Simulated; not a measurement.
**Collinear magnetic orders of NiI2**

Does NiI2 prefer parallel or opposed moments?

Program: an electronic-structure code. Level of theory: PBE with U = 6 eV on Ni d; plane-wave spin-polarised DFT, collinear, default PAW files, self-consistent single point. Results are calculated unless marked as measured.

The database entry behind the starting cell differs from later determinations by our own check (an axis about 0.9 % short against later determinations), so it need not match the best structure at ambient conditions.

## (1) Set-up

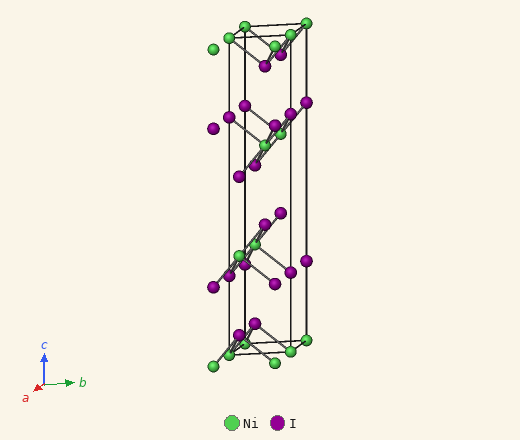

The cell as given, slightly off an axis (nickel green, iodine purple). 2×1×1 cells are drawn. This picture shows the conventional cell, with its axes. Bonds to atoms that aren't drawn are left out. Some periodic images of atoms are drawn too.

## (2) Run 1 (ferro +)

The density is converged from the given moments; the state reached depends on that start.

All moments start parallel, the simplest order.

input.yaml

```yaml
crystal:
  lattice:
    - [1.946, 1.1235236238, 6.5446666667]
    - [-1.946, 1.1235236238, 6.5446666667]
    - [0.0, -2.2470472477, 6.5446666667]
  atoms:
    - { symbol: Ni, position: [0.0, 0.0, 0.0], spin: 2.0 }
    - { symbol: I, position: [0.25, 0.25, 0.25] }
    - { symbol: I, position: [0.75, 0.75, 0.75] }
magnetization:
  spin_polarized: true
kpoints:
  mp_grid: { grid: [8, 8, 8] }
hamiltonian:
  xc: pbe
  hubbard: { sites: [{ species: Ni, l: d, u_eff: 6.0 }] }
scf:
  occupations: { method: fermi_dirac, width: 0.1 }
checkpoint:
  write: ground.run
  compress: false
  write_wavefunctions: false
  write_every: 100000
output:
  write_density: true
  write_potential: true
  elf: true
  volumetric_format: npy
```

The run is started by

```
$ dft run input.yaml --threads 2 --pin off --max-ram 5120MiB --backend cpu --events-out ev --progress --plain --runs-dir out
```

Numbers of over 12 decimals in the logs are rounded to 6 here.

Log:

```text
basis.fft_grid_basis auto: the FFT boxes are laid along the combinations [[1, -1, 0], [0, 1, 0], [0, -1, 1]] of the cell's own vectors, 3.892, 6.920 and 3.892 Å long. The dense box has 27×48×27 points. Along the cell's own vectors, as sized, it would have 48×48×48, 3.16 times as many. Of the 12 symmetry operations that the crystal satisfies within crystal.symmetry.tolerance (time reversal apart; of a slab, those that [...]
Ni: projections on atomic orbitals take those of the free atom [Ne] 3s2 3p6 3d8 4s2, of charge +0.00 (hamiltonian.pseudopotentials.projection_atoms); the dataset's partial waves leave at most 1.6e-6 of an orbital's norm unspanned inside its sphere
I: projections on atomic orbitals take those of the free atom [Kr] 4d10 5s2 5p5, of charge +0.00 (hamiltonian.pseudopotentials.projection_atoms); the dataset's partial waves leave at most 9.4e-6 of an orbital's norm unspanned inside its sphere
Engine: dft, aarch64-unknown-linux-gnu
Pseudopotentials: kind: paw
Pseudopotential: Ni, paw, valence charge 18, recommended cutoff 420 eV (normal), Ni.paw
Pseudopotential: I, paw, valence charge 17, recommended cutoff 420 eV (normal), I.paw
Functional definition: PBE
  parameter kappa = 0.804
  parameter beta = 0.066725
  exchange = pbe_x(kappa = kappa, mu = beta*pi^2/3)
  correlation = pbe_c(beta = beta)
Crystal: 3 atoms, lattice volume = 85.855 Å³
Basis set: ecut = 420 eV, 1713 PW (Γ), FFT grids on a1−a2, a2, −a2+a3
Bands: 33, of which v1, the nominal top of the filled ones, is band 26 counted from 1 (25 counted from 0)
Symmetry: 12 space group operations
Space group: R-3m (ITA 166), of the structure as read, at distance tolerance 4.4e-5 Å
Magnetic group: BNS 166.97 (UNI 1327), of the structure as read, at distance tolerance 4.4e-5 Å
k-points: 65 of 512
Non-local potential: Ni, projectors of the file, l = 0: 3, l = 1: 2, l = 2: 3, l = 3: 1
Non-local potential: I, projectors of the file, l = 0: 2, l = 1: 2, l = 2: 2, l = 3: 2
PAW form: soft (Blöchl's): semilocal exchange-correlation on the pseudo side does not see the compensation charge
PAW one-centre angular grid: Ni, 590 points (default); XC on 64 Gauss nodes
PAW one-centre angular grid: I, 590 points (default); XC on 64 Gauss nodes
Initial density: superposition of atomic densities (chi_scale 0.1, normalization cell, long waves kept (reshape's long-wave potential 0.11 eV rms))
Starting moments: Σ|m| = 2 μB on 1 of 3 sites
Initial wavefunctions: pseudopotential atomic-orbital guess
Functional: x = pbe(κ = 0.804, μ = 0.219515), c = pbe(β = 0.066725)
SCF iter   1: F=—  HF=-20870.207658 eV  |F-HF|=—  |Δ(HF+E_count)|=         —  Δρ=2.05e-1 (↑2.78e-2 ↓2.05e-1)  dr2=4.91e1  dr2_m=6.71e0  M=0.282 μB ∫|m|=0.306 μB  β_m=0.30  ethr=3.10e-3  ⟨swp⟩=7.9  Hψ=19637  notcnv=0
preconditioner: auto → Kerker (q_TF=auto, 2.510 Å⁻¹)  [metal: Δε(μ)=0.017 eV  Ē_g=11.811 eV  σ=0.100 eV  W_gap=0.04  n_scr=28 (ndim 8)  ℏωp=19.6 eV  f_vac=0.045  D(μ)=3.61/eV (n_scr^D=28)]
spin=Collinear: Kerker preconditioning applied to the charge; magnetization (m = ρ↑ − ρ↓) channel mixes plain (no charge-response kernel on spin).
SCF iter   2: F=—  HF=-20864.410055 eV  |F-HF|=—  |Δ(HF+E_count)|=    5.80e0  Δρ=5.76e-2 (↑3.41e-2 ↓5.76e-2)  dr2=7.53e0  dr2_m=1.27e0  M=0.986 μB ∫|m|=1.028 μB  β_m=0.30  ethr=3.10e-3  ⟨swp⟩=3.3  Hψ=11348  notcnv=0  defer=164
SCF iter   3: F=—  HF=-20863.568775 eV  |F-HF|=—  |Δ(HF+E_count)|=   8.41e-1  Δρ=2.49e-2 (↑2.33e-2 ↓2.49e-2)  dr2=2.42e0  dr2_m=2.46e-1  M=1.322 μB ∫|m|=1.359 μB  β_m=0.30  ethr=3.10e-3  ⟨swp⟩=3.1  Hψ=6146  notcnv=0  defer=166
SCF iter   4: F=—  HF=-20863.265610 eV  |F-HF|=—  |Δ(HF+E_count)|=   3.03e-1  Δρ=2.06e-2 (↑7.84e-3 ↓2.06e-2)  dr2=2.80e-1  dr2_m=1.29e-1  M=1.743 μB ∫|m|=1.770 μB  β_m=1.00  ethr=3.10e-3  ⟨swp⟩=3.1  Hψ=9514  notcnv=0  defer=167
SCF iter   5: F=—  HF=-20863.639277 eV  |F-HF|=—  |Δ(HF+E_count)|=   3.74e-1  Δρ=2.70e-2 (↑4.37e-3 ↓2.70e-2)  dr2=6.93e-1  dr2_m=1.37e-1  M=1.964 μB ∫|m|=2.017 μB  β_m=1.00  ethr=5.39e-4  ⟨swp⟩=2.5  Hψ=8177  notcnv=0  defer=169
SCF iter   6: F=—  HF=-20864.147446 eV  |F-HF|=—  |Δ(HF+E_count)|=   5.08e-1  Δρ=7.60e-2 (↑1.37e-2 ↓7.60e-2)  dr2=6.50e0  dr2_m=8.03e-1  M=1.520 μB ∫|m|=1.584 μB  β_m=0.30  ethr=5.39e-4  ⟨swp⟩=4.5  Hψ=9714  notcnv=0  defer=168
SCF iter   7: F=—  HF=-20863.787666 eV  |F-HF|=—  |Δ(HF+E_count)|=   3.60e-1  Δρ=1.90e-2 (↑4.99e-3 ↓1.90e-2)  dr2=3.13e-1  dr2_m=9.84e-2  M=1.978 μB ∫|m|=2.032 μB  β_m=1.00  ethr=5.39e-4  ⟨swp⟩=4.3  Hψ=10045  notcnv=0  defer=167
SCF iter   8: F=—  HF=-20863.922998 eV  |F-HF|=—  |Δ(HF+E_count)|=   1.35e-1  Δρ=5.29e-3 (↑3.16e-3 ↓5.29e-3)  dr2=8.06e-2  dr2_m=1.01e-3  M=1.984 μB ∫|m|=2.035 μB  β_m=1.00  ethr=5.39e-4  ⟨swp⟩=2.2  Hψ=6770  notcnv=0  defer=163
SCF iter   9: F=—  HF=-20864.074910 eV  |F-HF|=—  |Δ(HF+E_count)|=   1.52e-1  Δρ=8.15e-3 (↑2.60e-3 ↓8.15e-3)  dr2=1.10e-1  dr2_m=6.42e-3  M=1.992 μB ∫|m|=2.043 μB  β_m=1.00  ethr=1.55e-4  ⟨swp⟩=1.9  Hψ=4867  notcnv=0  defer=162
SCF iter  10: F=—  HF=-20864.169663 eV  |F-HF|=—  |Δ(HF+E_count)|=   9.48e-2  Δρ=1.17e-2 (↑4.97e-3 ↓1.17e-2)  dr2=2.29e-1  dr2_m=9.01e-3  M=1.997 μB ∫|m|=2.047 μB  β_m=1.00  ethr=1.55e-4  ⟨swp⟩=1.0  Hψ=5107  notcnv=0  defer=162
[...]
spin-set hold released at iteration 12 (site moments contracting): the magnetisation degrees of freedom join the quasi-Newton model from the next iteration; the mixer history was flushed
[...]
SCF iter  17: F=—  HF=-20864.310748 eV  |F-HF|=—  |Δ(HF+E_count)|=   1.81e-4  Δρ=1.59e-4 (↑1.07e-4 ↓1.59e-4)  dr2=6.25e-5  dr2_m=2.71e-6  M=1.999 μB ∫|m|=2.044 μB  β_m=0.95  ethr=8.97e-7  ⟨swp⟩=2.0  Hψ=5201  notcnv=0  defer=165
SCF iter  18: F=—  HF=-20864.310756 eV  |F-HF|=—  |Δ(HF+E_count)|=   8.04e-6  Δρ=1.90e-4 (↑4.41e-5 ↓1.90e-4)  dr2=5.20e-5  dr2_m=4.97e-6  M=1.999 μB ∫|m|=2.045 μB  β_m=0.97  ethr=1.20e-7  ⟨swp⟩=2.0  Hψ=7366  notcnv=0  defer=165
SCF iter  19: F=—  HF=-20864.310761 eV  |F-HF|=—  |Δ(HF+E_count)|=   4.52e-6  Δρ=2.71e-5 (↑1.31e-5 ↓2.71e-5)  dr2=1.07e-6  dr2_m=1.46e-7  M=1.999 μB ∫|m|=2.044 μB  β_m=0.98  ethr=1.00e-7  ⟨swp⟩=2.0  Hψ=5293  notcnv=0  defer=165
SCF iter  20: F=—  HF=-20864.310762 eV  |F-HF|=—  |Δ(HF+E_count)|=   8.66e-7  Δρ=2.06e-5 (↑6.40e-6 ↓2.06e-5)  dr2=5.94e-7  dr2_m=4.99e-8  M=1.999 μB ∫|m|=2.044 μB  β_m=0.99  ethr=2.07e-9  ⟨swp⟩=2.0  Hψ=7351  notcnv=0  defer=165
SCF iter  21: F=-20864.310762 eV  HF=-20864.310762 eV  |F-HF|=2.71e-8  |Δ(HF+E_count)|=   1.23e-7  Δρ=3.51e-6 (↑2.51e-6 ↓3.51e-6)  dr2=2.17e-8  dr2_m=1.80e-9  M=1.999 μB ∫|m|=2.044 μB  ethr=1.92e-10  ⟨swp⟩=10.2  Hψ=19925  notcnv=0
SCF 1 converged in 21 iterations: F = -20864.310762 eV  dr2 = 2.17e-8
  greatest PAW one-centre occupation: 1.002 electrons in one spin orbital (limit 2), on the Ni atom at site 0 (counted from 0), in its partial waves of l = 1
Symmetry: 6 space group operations
k-points: 90 of 512
Initial density: read from a saved state, or passed on in memory by an earlier SCF of this step, an earlier step, the calling program or the single point that the run made first
Starting moments: Σ|m| = 2 μB on 1 of 3 sites; this step starts from the density that it was given
Initial wavefunctions: those read from a saved state, or passed on in memory by an earlier step or the calling program
iter 1 solved again at ethr=4.21e-11 eV; its pass at ethr=1.92e-6 eV (dr2=2.19e-8 eV) is discarded
SCF iter   1: F=—  HF=-20864.310762 eV  |F-HF|=—  |Δ(HF+E_count)|=         —  Δρ=3.51e-6 (↑2.51e-6 ↓3.51e-6)  dr2=2.19e-8  dr2_m=1.81e-9  M=1.999 μB ∫|m|=2.044 μB  ethr=4.21e-11  ⟨swp⟩=1.0  Hψ=29810  notcnv=0
preconditioner: auto → Resta (q_TF=auto, 2.510 Å⁻¹)  ε∞=4.2  [insulator: Δε(μ)=1.032 eV  Ē_g=10.952 eV  σ=0.100 eV  W_gap=0.99  n_scr=28 (ndim 8)  ℏωp=19.6 eV  f_vac=0.061  D(μ)=0.01/eV (n_scr^D=0)  ε∞_Penn≈4.2]
spin=Collinear: Resta preconditioning applied to the charge; magnetization (m = ρ↑ − ρ↓) channel mixes plain (no charge-response kernel on spin).
SCF iter   2: F=—  HF=-20864.308716 eV  |F-HF|=—  |Δ(HF+E_count)|=   2.05e-3  Δρ=2.65e-3 (↑7.52e-4 ↓2.65e-3)  dr2=1.05e-2  dr2_m=7.42e-4  M=1.999 μB ∫|m|=2.043 μB  ethr=1.92e-6  ⟨swp⟩=1.3  Hψ=26664  notcnv=0
SCF iter   3: F=—  HF=-20864.310749 eV  |F-HF|=—  |Δ(HF+E_count)|=   2.03e-3  Δρ=4.08e-5 (↑1.83e-5 ↓4.08e-5)  dr2=5.76e-6  dr2_m=3.79e-7  M=1.999 μB ∫|m|=2.044 μB  ethr=1.92e-6  ⟨swp⟩=1.0  Hψ=12626  notcnv=0
SCF iter   4: F=-20864.310762 eV  HF=-20864.310762 eV  |F-HF|=2.99e-9  |Δ(HF+E_count)|=   1.25e-5  Δρ=2.52e-6 (↑4.94e-7 ↓2.52e-6)  dr2=5.30e-9  dr2_m=1.28e-9  M=1.999 μB ∫|m|=2.044 μB  ethr=1.92e-10  ⟨swp⟩=1.7  Hψ=12760  notcnv=0
SCF 2 converged in 4 iterations: F = -20864.310762 eV  dr2 = 5.30e-9
an SCF along what the orbitals of the run's state read of its open shells (or to have them read: on a GPU, or by another smearing), with 6 of the crystal's symmetry operations given up (90 k-points in place of 65), reached no lower state that the run goes on to. This is no proof of a minimum
SCF converged after 21 iterations
Magnetization: 1.9989 μB (26.9994 up, 25.0006 down)
Absolute magnetization: 2.0438 μB (∫|ρ↑−ρ↓|, with the PAW one-centre terms)
Spin contamination: 0.0037 ħ² per cell (⟨S²⟩ above its minimum at these occupations)
Per-site moments (μB) at R_I (Å): [(1.535421, 1.146591), (0.148799, 1.146591), (0.148799, 1.146591)]
Free energy (F): -20864.310762 eV
Harris-Foulkes:  -20864.310762 eV  (|F-HF|=2.71e-8)
Internal energy: -20864.309846 eV  (E = F + TS)
E sigma→0 (E₀):  -20864.310304 eV
Entropy (-TS):   -0.000916 eV (-0.305 meV/atom)
Fermi energy:    8.727958 eV
--- Per-component energies (eV) ---
  E_band       = -1177.988016
  E_kinetic    = 654.015595
  E_local      = -9001.723412  (includes V_loc(G=0)·N_el)
  E_nonlocal   = 460.420167
  E_hartree    = 4229.033921
  E_xc         = -338.126551
  E_vxc        = -362.779924  (∫ρ·V_xc dr)
  E_hubbard    = 1.206824  (on-site DFT+U / exact-exchange correction)
  E_vhub       = -22.998375  (the Hubbard potential's part of the band-sum identity)
  E_paw        = -11265.462820  (= ΣΔE_a)
  E_vpaw       = -1362.988932  (= ΣTr[D̂ρ^β])
  E_aug_tail   = 0.000498  (compensation charges beyond the density's cutoff)
  E_ewald      = -5603.674067
  E_smearing   = -0.000916  (= −TS)
  E_closure    = 0.000000  (closes the sum)
  Σ components = -20864.310762   (vs F -20864.310762, Δ=0.00e0)
--- Band table (eV; the first three rows and the last of 130) ---
  k-point 0 ↑: bands = [... 22 lower, 7.7664, 7.9362, 7.9362, 8.0297, 8.0297, 11.8695, 12.9663, 14.7405, ... 3 higher]
  k-point 1 ↑: bands = [... 22 lower, 6.9616, 7.3063, 7.6494, 7.8017, 7.9769, 12.5162, 13.5807, 14.3766, ... 3 higher]
  k-point 2 ↑: bands = [... 22 lower, 5.5223, 6.0295, 7.1378, 7.5945, 7.7559, 12.3224, 13.9385, 15.1011, ... 3 higher]
  k-point 64 ↓: bands = [... 22 lower, 6.9736, 7.8984, 7.8984, 9.9715, 9.9715, 13.3543, 13.4765, 15.1566, ... 3 higher]
Occupation matrices written to <dir>
```

The job ended after 49 s (2 threads of Arm Neoverse V2, shared host; peak memory 1.4 GiB; 97 s of CPU time).

Site moment by atom:

```tsv
atom	site moment (μB)
Ni1	1.54
I2	0.15
I3	0.15
```

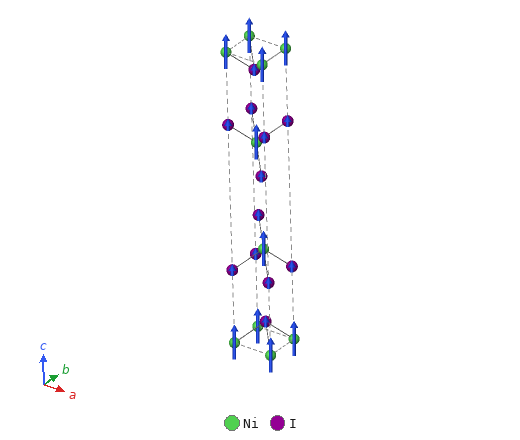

Site moment as arrows, the longest 1.54 μB. Up and down stand for the sign. Arrows give size and sign along the axis of quantisation, drawn up and down the page. Each arrow also spans its atom, so small moments look longer than they are. Bonds to atoms that aren't drawn are left out. Some periodic images of atoms are drawn too.

The run ends ferromagnetic, with moments up to 1.54 μB.

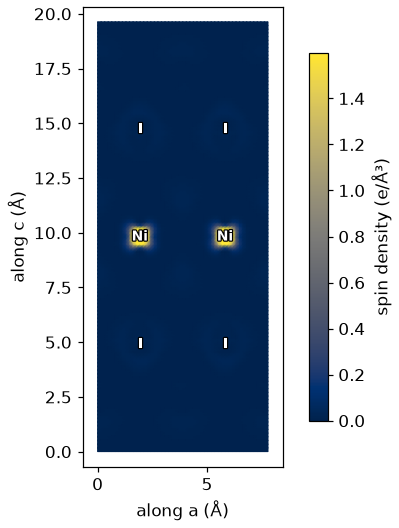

Spin density in the ac plane of the conventional cell at fractional y = 0.000, with atoms of Ni and I within 0.2 Å of it. The map starts off the cell's origin, so that atoms lie inside it.

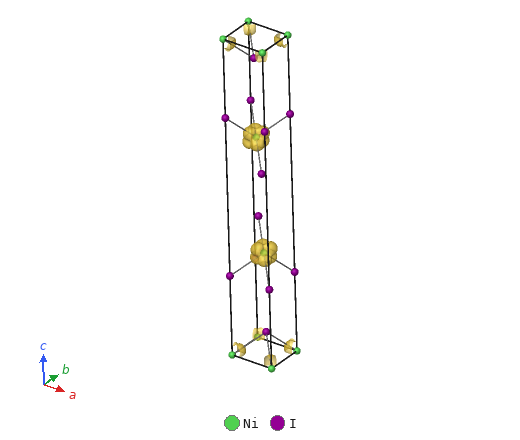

Surface of spin density = 0.091 e/Å³, which holds about 70 % of the integral of its size. Bonds to atoms that aren't drawn are left out.

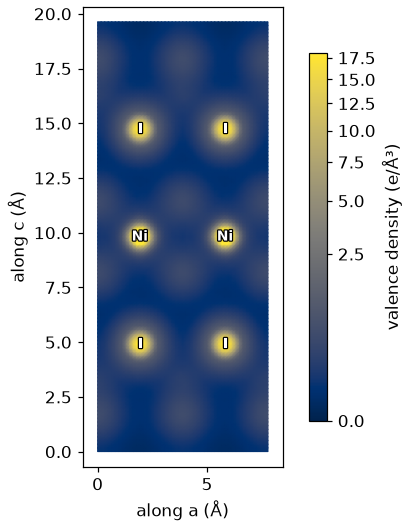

Valence density in the ac plane of the conventional cell at fractional y = 0.000, with atoms of Ni and I within 0.2 Å of it. It is the smooth field of the valence electrons, not physical close to the nuclei. The map starts off the cell's origin, so that atoms lie inside it. The colour scale is stretched toward low values.

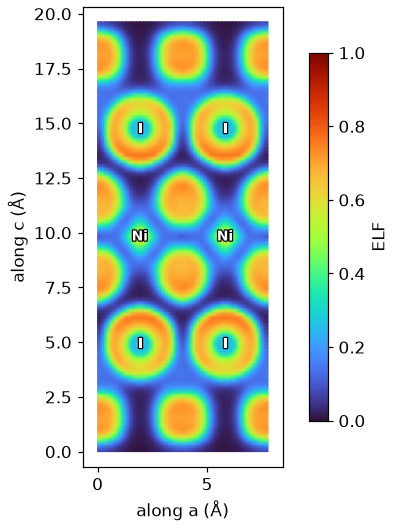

ELF in the ac plane of the conventional cell at fractional y = 0.000, with atoms of Ni and I within 0.2 Å of it. It is the smooth field of the valence electrons, not physical close to the nuclei. The map starts off the cell's origin, so that atoms lie inside it.

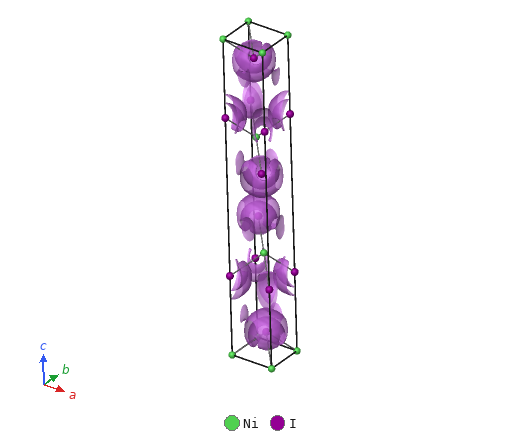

Surface of ELF = 0.68. Bonds to atoms that aren't drawn are left out.

(Continued in part 2 of 2.)

[Logs and program files are shortened in this print: banners, set-up blocks, solver, clock and traceback lines can be left out without a mark of their own.]

[Logs are printed without paths, hosts, clocks, repeated set-up lines and the standing remarks that a program may print on its own settings, such as how far it seeks lower states.]

[Hosts, paths, dates, database ids (printed as entryN), source tags and the programs' standing remarks are cut or masked in the printed files.]

[Where a cell is said to come from a database of computed structures, the database is the Materials Project.]
